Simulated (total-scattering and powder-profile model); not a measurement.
# The size of a TiP particle from small-angle scattering

A sphere 2 nm across, with 263 atoms, was cut from crystalline TiP, and its scattering of X-rays was summed over all pairs of atoms. It lies in vacuum.

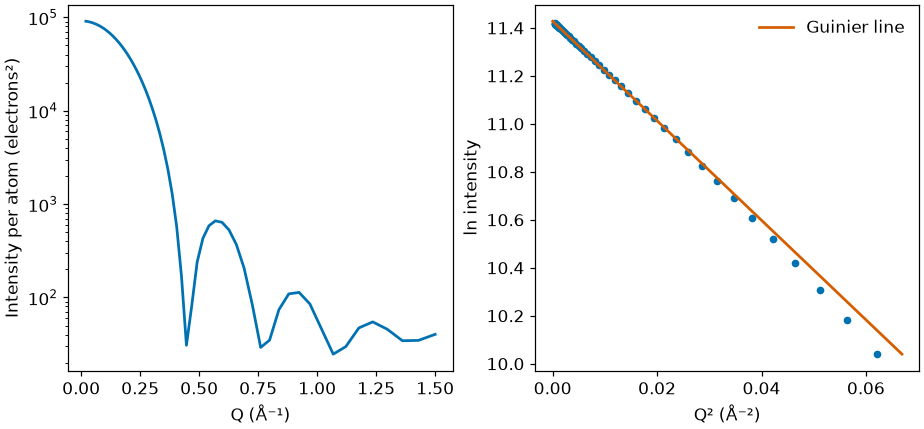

At small Q the intensity follows exp(−Q²R_g²/3). The slope of ln I against Q² is −20.7 Å², so R_g = √(3 × 20.7) = 7.9 Å; the atoms' positions give 7.7 Å. For a smooth sphere R_g = √(3/5) R, 7.7 Å for the radius of 10 Å. The first minimum, at 0.45 Å⁻¹, tells the size too: a sphere has it where QR = 4.49, so R = 10.0 Å.

Unless a measurement is named, the values are calculated.

Measured cost of a run of the study that this comes from (pymatgen, X-ray powder pattern, TiP): 1.3 s on 1 thread of Arm Neoverse V2, shared host.
